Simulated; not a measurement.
# CsI(110): what the surface adds to the bands

A slab of CsI (space group Pm3̄m) with (110) faces, 6 atomic planes thick (a = 4.567 Å and b = 6.458 Å in the plane). The left map weighs each state by its share in the outer layers of one face and the vacuum above them, the right one by its share in a slice in the middle. Computed with PBE (a plane-wave cutoff of 420 eV and 6 × 4 × 1 k-points). Zero is the highest filled state on the path.

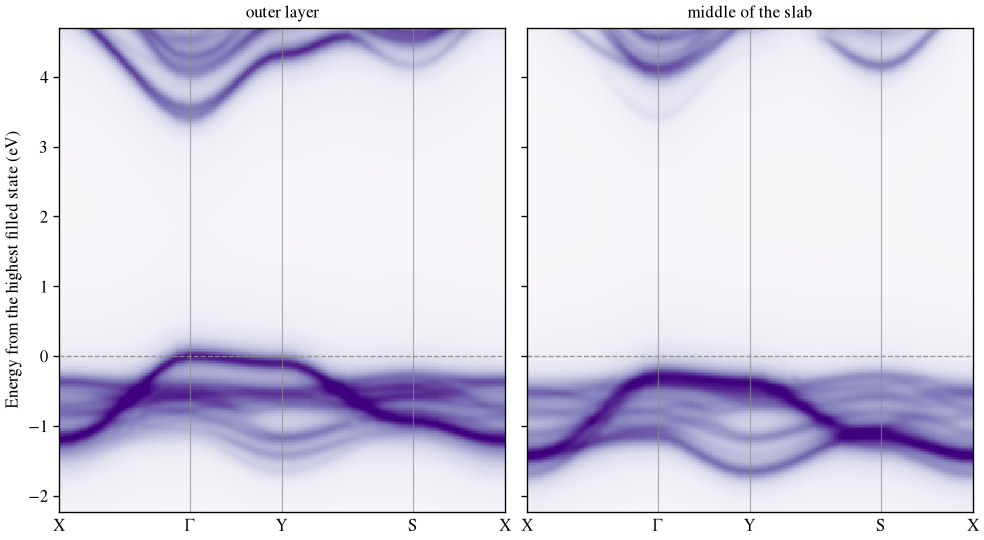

Some levels have almost nothing in the middle of the slab. At the labelled points these stand out:

| point | energy (eV) | weight in the two outer regions (%) | weight in the middle region (%) |
| --- | --- | --- | --- |
| Y | −0.10 | 98 | 0 |
| Γ | 0.00 | 98 | 0 |
| X | −1.21 | 95 | 1 |
| S | −0.93 | 94 | 2 |

That is how surface states and resonances show up in a slab. For comparison, half of all levels shown have more than 30 % of their weight in the outer regions and more than 17 % in the middle one. In a film of 6 planes other surface states can reach the middle too and so miss this list.

Bulk bands come out as bundles of lines, one for each standing wave across the film, where a thick crystal would show a filled area. For this picture levels are drawn 180 meV wide (full width at half height), and joined by number between the computed points, so a crossing can look like a narrow gap; dark means much weight. Each panel has its own colour scale. Spin–orbit coupling is left out; with I it would split and shift some states.

Measured cost: 1.8 min on 4 threads of Arm Neoverse V1, shared host (SCF, states at listed k-points and DOS, PBE, CsI, 12 atoms, k-mesh 6×4×1, cutoff 420 eV).
